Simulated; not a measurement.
## LuBi: single-point calculation

LuBi (2 atoms in the cell), computed with DFT, PBEsol, PAW with the program's default frozen-core files, scalar-relativistic, no spin polarisation.

The structure derives from a Materials Project entry. It belongs to a series of runs on one base structure; here: further holes in Lu by PAW files. Figures and captions count atoms from 1; the log counts them from 0 in places.

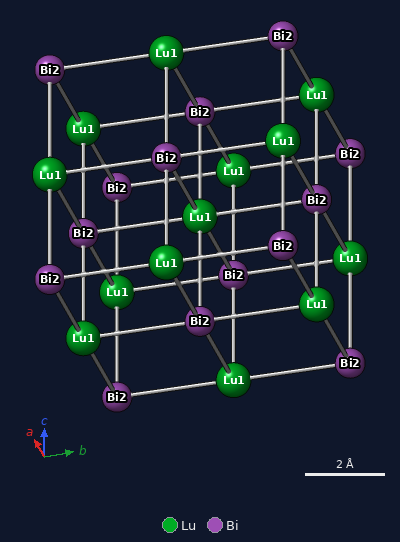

*The structure as given in the input (ball-and-stick view of the cell 4 times as large as that of the calculation, set on its symmetry axes, seen at an oblique angle; atoms are numbered from 1 in the order of the input). An atom can appear more than once, as a periodic image.*

Near neighbours in the periodic cell (some may lie outside the picture): Lu has 6 Bi at 3.10 Å; Bi has 6 Lu at 3.10 Å.

## The input
```yaml
crystal:
  lattice:
    - [0.0, 3.1019669897, 3.1019669897]
    - [3.1019669897, 0.0, 3.1019669897]
    - [3.1019669897, 3.1019669897, 0.0]
  atoms:
    - { symbol: Lu, position: [0.5, 0.5, 0.5] }
    - { symbol: Bi, position: [0.0, 0.0, 0.0] }
kpoints:
  mp_grid: { grid: [7, 7, 7] }
scf:
  occupations: { method: fermi_dirac, width: 0.0816 }
hamiltonian:
  xc: pbesol
  pseudopotentials: { kind: paw }
output:
  forces: true
  stress: true
  eigenvalues: true
  core_levels:
    shells: { Lu: ["3d"] }
    counted_from: fermi_level
    add_spin: false
  write_density: true
  write_potential: true
  elf: true
  volumetric_format: npy
```

Launched with:
```bash
dft run input.yaml --threads 1 --pin off --max-ram 2560MiB --backend cpu --events-out ev --progress --plain --runs-dir out
```

## The program's output
```
Engine: dft, x86_64-unknown-linux-gnu
Pseudopotentials: kind: paw
Pseudopotential: Lu, paw, valence charge 25, recommended cutoff 420 eV (normal), Lu.paw
Pseudopotential: Bi, paw, valence charge 15, recommended cutoff 420 eV (normal), Bi.paw
Functional definition: PBEsol
  exchange = pbesol_x
  correlation = pbesol_c
Crystal: 2 atoms, lattice volume = 59.695 Å³
Basis set: ecut = 420 eV, 1211 PW (Γ), exchange–correlation on 60×60×60 points (8 copies of the dense FFT grid, shifted against one another)
Bands: 24, of which v1, the nominal top of the filled ones, is band 20 counted from 1 (19 counted from 0)
Symmetry: 48 space group operations
Space group: Fm-3m (ITA 225), of the structure as read, at distance tolerance 3.9e-5 Å
k-points: 20 of 343
Non-local potential: Lu, projectors of the file, l = 0: 3, l = 1: 2, l = 2: 2, l = 3: 3
Non-local potential: Bi, projectors of the file, l = 0: 2, l = 1: 2, l = 2: 2, l = 3: 2
PAW form: soft (Blöchl's): semilocal exchange-correlation on the pseudo side does not see the compensation charge
PAW frozen core: Lu, regenerated for the run's functional, and the local potential with it (the file was generated under x = pbe(κ = 0.804, μ = 0.2195149727645171), c = pbe(β = 0.06672455060314922))
PAW frozen core: Bi, regenerated for the run's functional, and the local potential with it (the file was generated under x = pbe(κ = 0.804, μ = 0.2195149727645171), c = pbe(β = 0.06672455060314922))
PAW one-centre angular grid: Lu, 590 points (default); XC on 64 Gauss nodes
PAW one-centre angular grid: Bi, 590 points (default); XC on 64 Gauss nodes
Initial density: superposition of atomic densities (neutral atoms: chi_scale 0, normalization atom), corrected by the library's trained network
Initial wavefunctions: pseudopotential atomic-orbital guess
Functional: x = pbesol(κ = 0.804, μ = 0.12345679012345678), c = pbesol(β = 0.046)
SCF iter   1: F=—  HF=-26854.991166 eV  |F-HF|=—  |Δ(HF+E_count)|=         —  Δρ=1.99e-3  dr2=2.85e-3  ethr=1.77e-3  ⟨swp⟩=5.3  Hψ=2286  notcnv=0
preconditioner: auto → Kerker (q_TF=auto, 2.552 Å⁻¹)  [metal: Δε(μ)=0.171 eV  Ē_g=15.658 eV  σ=0.082 eV  W_gap=0.48  n_scr=14 (ndim 8)  ℏωp=29.6 eV  f_vac=0.000  D(μ)=0.42/eV (n_scr^D=0)]
SCF iter   2: F=—  HF=-26854.987950 eV  |F-HF|=—  |Δ(HF+E_count)|=   3.22e-3  Δρ=1.14e-3  dr2=1.13e-3  ethr=7.13e-6  ⟨swp⟩=3.1  Hψ=1240  notcnv=0
SCF iter   3: F=—  HF=-26854.987845 eV  |F-HF|=—  |Δ(HF+E_count)|=   1.05e-4  Δρ=3.83e-4  dr2=1.41e-4  ethr=2.83e-6  ⟨swp⟩=2.0  Hψ=760  notcnv=0
SCF iter   4: F=—  HF=-26854.987806 eV  |F-HF|=—  |Δ(HF+E_count)|=   3.91e-5  Δρ=3.23e-4  dr2=5.01e-5  ethr=3.53e-7  ⟨swp⟩=3.1  Hψ=1060  notcnv=0
SCF iter   5: F=—  HF=-26854.987771 eV  |F-HF|=—  |Δ(HF+E_count)|=   3.50e-5  Δρ=9.32e-5  dr2=6.66e-6  ethr=1.25e-7  ⟨swp⟩=2.0  Hψ=872  notcnv=0
SCF iter   6: F=—  HF=-26854.987770 eV  |F-HF|=—  |Δ(HF+E_count)|=   6.56e-7  Δρ=3.22e-5  dr2=6.05e-7  ethr=1.66e-8  ⟨swp⟩=2.1  Hψ=754  notcnv=0
SCF iter   7: F=—  HF=-26854.987770 eV  |F-HF|=—  |Δ(HF+E_count)|=   3.25e-7  Δρ=9.16e-6  dr2=6.05e-8  ethr=2.50e-10  ⟨swp⟩=11.7  Hψ=5264  notcnv=0
SCF iter   8: F=-26854.987770 eV  HF=-26854.987770 eV  |F-HF|=9.53e-10  |Δ(HF+E_count)|=   5.76e-8  Δρ=2.56e-6  dr2=3.00e-9  ethr=1.51e-10  ⟨swp⟩=11.2  Hψ=4111  notcnv=0
SCF 1 converged in 8 iterations: F = -26854.987770 eV  dr2 = 3.00e-9
  Residual-converged pass: ⟨swp⟩=1.1  Hψ=563  notcnv=0  max |occ|·‖R‖ = 7.0e-9 eV (tolerance 1.0e-8 eV)  dr2=3.00e-9  dr2_onsite=7.24e-9  max |Δocc| = 8.5e-12
  greatest PAW one-centre occupation: 0.998 electrons in one spin orbital (limit 2), on the Lu atom at site 0 (counted from 0), in its partial waves of l = 0
── core hole 1/1: 3d of Lu 0 ──
── 3d of Lu 0: 1600.595 eV over the cell without the hole, in 10 iterations ──
SCF converged after 8 iterations
Free energy (F): -26854.987770 eV
Harris-Foulkes:  -26854.987770 eV  (|F-HF|=9.53e-10)
Internal energy: -26854.978703 eV  (E = F + TS)
E sigma→0 (E₀):  -26854.983237 eV
Entropy (-TS):   -0.009067 eV (-4.533 meV/atom)
Fermi energy:    12.548689 eV
--- Per-component energies (eV) ---
  E_band       = -109.672994
  E_kinetic    = 722.564241
  E_local      = -8600.052444  (includes V_loc(G=0)·N_el)
  E_nonlocal   = 1141.500303
  E_hartree    = 3482.489221
  E_xc         = -366.102699
  E_vxc        = -401.107202  (∫ρ·V_xc dr)
  E_paw        = -17765.440411  (= ΣΔE_a)
  E_vpaw       = 62.446124  (= ΣTr[D̂ρ^β])
  E_aug_tail   = -0.000425  (compensation charges beyond the density's cutoff)
  E_ewald      = -5471.218408
  E_core_change = 1.281920  (= ΣΔE_core)
  E_smearing   = -0.009067  (= −TS)
  E_closure    = -0.000000  (closes the sum)
  Σ components = -26854.987770   (vs F -26854.987770, Δ=0.00e0)
--- Forces (eV/Å), atoms counted from 1 ---
  atom   1  Lu     0.00000000    -0.00000000    -0.00000000
  atom   2  Bi    -0.00000000     0.00000000     0.00000000
  max |Σ_I F_I| component: 1.64e-28 eV/Å
--- Stress (GPa, compression-positive) ---
       -1.943285      -0.000000      -0.000000
       -0.000000      -1.943285       0.000000
        0.000000      -0.000000      -1.943285
  P = ⅓ Tr σ = -1.9433 GPa (-19.433 kbar)
--- Band table (eV; the first three rows and the last of 20) ---
  k-point 0: bands = ["-44.2831", "-14.9365", "-14.9365", "-14.9365", "-9.5027", "-9.5027", "-9.4431", "-9.4431", "-9.4431", "0.9328", "6.9534", "6.9534", "6.9534", "6.9592", "6.9850", "6.9850", "6.9850", "13.4783", "13.4783", "13.4783", "13.7384", "13.7384", "13.7384", "14.5204"]
  k-point 1: bands = ["-44.2830", "-14.9461", "-14.9401", "-14.9401", "-9.4959", "-9.4959", "-9.4415", "-9.4407", "-9.4407", "1.1238", "6.9524", "6.9586", "6.9586", "6.9612", "6.9825", "6.9825", "6.9852", "11.3000", "12.3845", "12.3845", "13.9228", "14.0640", "14.0640", "15.8262"]
  k-point 2: bands = ["-44.2826", "-14.9676", "-14.9480", "-14.9480", "-9.4809", "-9.4809", "-9.4380", "-9.4352", "-9.4352", "1.6187", "6.9550", "6.9661", "6.9709", "6.9709", "6.9775", "6.9775", "6.9855", "9.2117", "11.3760", "11.3760", "14.1275", "14.6376", "14.6376", "17.5921"]
  k-point 19: bands = ["-44.2821", "-14.9679", "-14.9661", "-14.9589", "-9.4986", "-9.4741", "-9.4376", "-9.4314", "-9.4219", "2.2153", "6.9624", "6.9702", "6.9706", "6.9737", "6.9769", "6.9787", "6.9909", "9.3103", "9.6914", "10.5548", "14.1436", "15.2571", "15.3607", "16.1647"]
--- Core levels from the Fermi level (as output.core_levels.counted_from types it; a hole's nearest image at 4.4 Å) ---
  the holes have no spin, as output.core_levels.add_spin types it
  atom         alike  shell      binding/eV   shift/eV difference/eV images/eV   SCF
  Lu 0             1     3d        1600.595     +0.000      1600.595         –    10
  the dataset of Lu with a 3d hole: scattering error 0.003 eV; free atom: scalar-relativistic, large and small components
  the two lines of Lu's 3d: 3d3/2 +30.501 eV and 3d5/2 -20.334 eV off its levels, 2 : 3 in strength
```

## File rho_z.tsv
```
# z_ang	rho[e/angstrom^3]
# format = dft-planar-average/11
# lattice	0.000000000	3.101966990	3.101966990
# lattice	3.101966990	0.000000000	3.101966990
# lattice	3.101966990	3.101966990	0.000000000
# sites	2
# site	71	3.101966990	3.101966990	3.101966990
# site	83	0.000000000	0.000000000	0.000000000
0.000000	7.434876e-1
0.146228	7.225090e-1
0.292456	6.638557e-1
0.438684	5.775871e-1
0.584913	4.768697e-1
0.731141	3.777688e-1
0.877369	2.982555e-1
1.023597	2.542144e-1
1.169825	2.538112e-1
1.316053	3.039612e-1
1.462281	4.229717e-1
1.608509	6.337294e-1
1.754738	9.397970e-1
1.900966	1.296787e0
2.047194	1.598201e0
2.193422	1.717897e0
2.339650	1.598201e0
2.485878	1.296787e0
2.632106	9.397970e-1
2.778334	6.337294e-1
2.924563	4.229717e-1
3.070791	3.039612e-1
3.217019	2.538112e-1
3.363247	2.542144e-1
3.509475	2.982555e-1
3.655703	3.777688e-1
3.801931	4.768697e-1
3.948159	5.775871e-1
4.094388	6.638557e-1
4.240616	7.225090e-1
```

## File v_z.tsv
```
# z_ang	v_es[eV]	v_tot[eV]
# format = dft-planar-average/11
# xc	pbesol
# density_cutoff_ev	1680
# datasets	Lu=:simpson_from_first_knot:soft:shift=-1045822	Bi=:simpson_from_first_knot:soft:shift=-1419528
# lattice	0.000000000	3.101966990	3.101966990
# lattice	3.101966990	0.000000000	3.101966990
# lattice	3.101966990	3.101966990	0.000000000
# sites	2
# site	71	3.101966990	3.101966990	3.101966990
# site	83	0.000000000	0.000000000	0.000000000
0.000000	2.007630e0	-8.771442e0
0.146228	2.250860e0	-8.487987e0
0.292456	2.976939e0	-7.649316e0
0.438684	4.141362e0	-6.304894e0
0.584913	5.614487e0	-4.594564e0
0.731141	7.150893e0	-2.801310e0
0.877369	8.425938e0	-1.294915e0
1.023597	9.120169e0	-4.457641e-1
1.169825	9.082306e0	-4.469647e-1
1.316053	8.414645e0	-1.194428e0
1.462281	7.322503e0	-2.454101e0
1.608509	6.026090e0	-3.966904e0
1.754738	4.731210e0	-5.477639e0
1.900966	3.630405e0	-6.753209e0
2.047194	2.891989e0	-7.602016e0
2.193422	2.632174e0	-7.898832e0
2.339650	2.891989e0	-7.602016e0
2.485878	3.630405e0	-6.753209e0
2.632106	4.731210e0	-5.477639e0
2.778334	6.026090e0	-3.966904e0
2.924563	7.322503e0	-2.454101e0
3.070791	8.414645e0	-1.194428e0
3.217019	9.082306e0	-4.469647e-1
3.363247	9.120169e0	-4.457641e-1
3.509475	8.425938e0	-1.294915e0
3.655703	7.150893e0	-2.801310e0
3.801931	5.614487e0	-4.594564e0
3.948159	4.141362e0	-6.304894e0
4.094388	2.976939e0	-7.649316e0
4.240616	2.250860e0	-8.487987e0
```

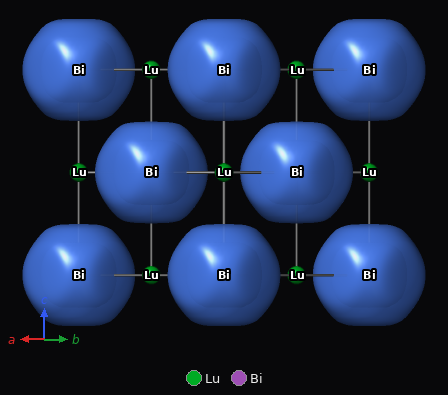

*Isosurface of the electron localisation function at 0.45 (blue), seen along [110]. Only the valence region is drawn (cores and ρ < 0.01 e/Å³ removed). Sticks mark near contacts. The outline is the cell set on symmetry axes.*

Profiles from the grid: Lu–Bi (3.10 Å): the ELF is about 0.45 at the midpoint; no shared electron pair. Core electrons are frozen (PAW), so the fields are smoothed inside the atomic spheres.

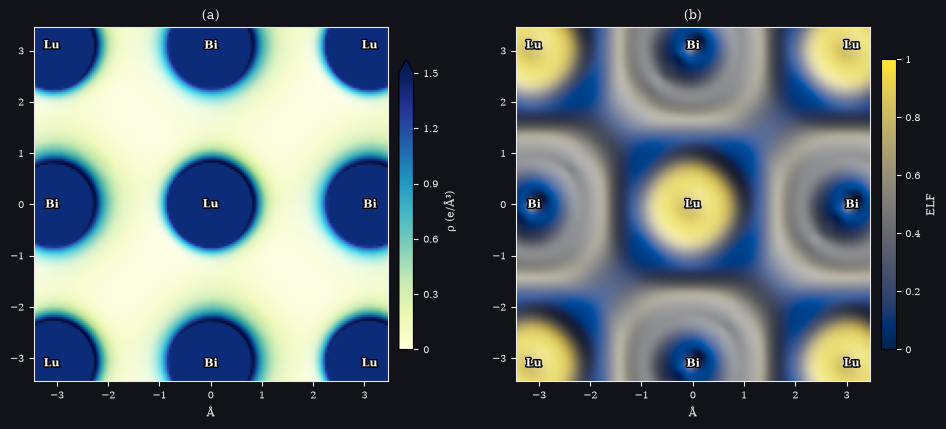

*(a) valence charge density (pseudo); (b) electron localisation function on the (001) plane of the conventional cell.*

Lu–Bi (3.10 Å): ρ is about 0.23 e/Å³ halfway; the ELF is about 0.45 at the midpoint; no localised pair between them. Away from the nuclei the density in this plane falls to 0.08 e/Å³ at its lowest. The strong features right at Lu lie inside the PAW spheres (semicore, d or f shells) and say nothing about bonding.

## Summary

```csv
quantity,value
outcome,converged
space group (tolerance 0.01 Å),Fm-3m (225)
electrons treated,40
free energy,−26854.9878 eV
Fermi energy,12.549 eV
pressure,−1.94 GPa
largest force (length of the vector),under 0.001 eV/Å
hardware,"1 thread of AMD EPYC (Zen 3), 32 GiB of memory available, shared host"
wall time,8.6 s
peak memory,0.46 GiB
```

## Remarks

Spin–orbit coupling is left out, which matters for Bi.
